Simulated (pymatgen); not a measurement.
# CaV₂O₅ in two crystal structures

CaV₂O₅ is shown here in two structures: orthorhombic Pmmn with a = 3.573 Å, b = 11.333 Å and c = 4.958 Å, and orthorhombic Cmcm with a = 3.818 Å, b = 11.164 Å and c = 11.324 Å; both cells were computed by DFT. Both patterns are computed, not measured: kinematic X-ray intensities for Cu Kα radiation (1.5418 Å) from 0° to 40°, with the atoms at rest and neutral spherical atoms. Lines under 1 % of the strongest are left out.

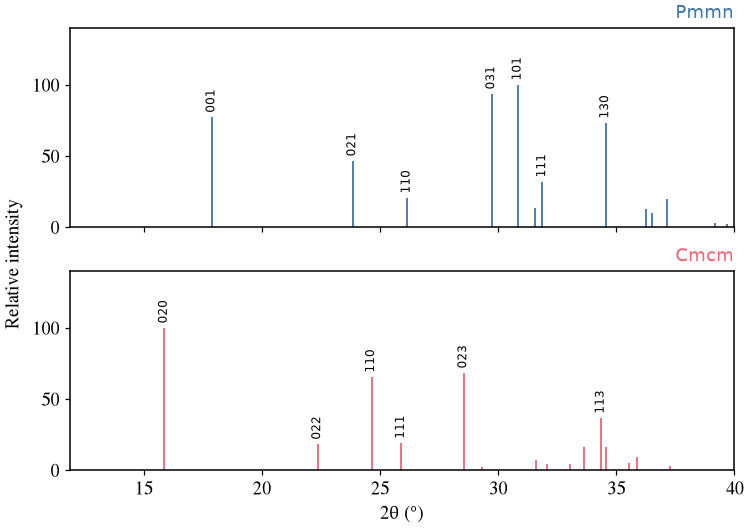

A line at 30.85° (100 %) points to Pmmn: Cmcm has none within 0.6° of it. A line at 15.88° (100 %) points to Cmcm: Pmmn has none within 0.6° of it. The Pmmn form takes 12.5 Å³ an atom, the Cmcm form 15.1 Å³. The simulation doesn't tell which of the two is stable.

What the underlying runs cost (pymatgen, X-ray powder pattern, CaV2O5): 2 runs, 2.5 to 2.7 s each, on 1 thread of AMD EPYC 7R43 (Zen 3), shared host.
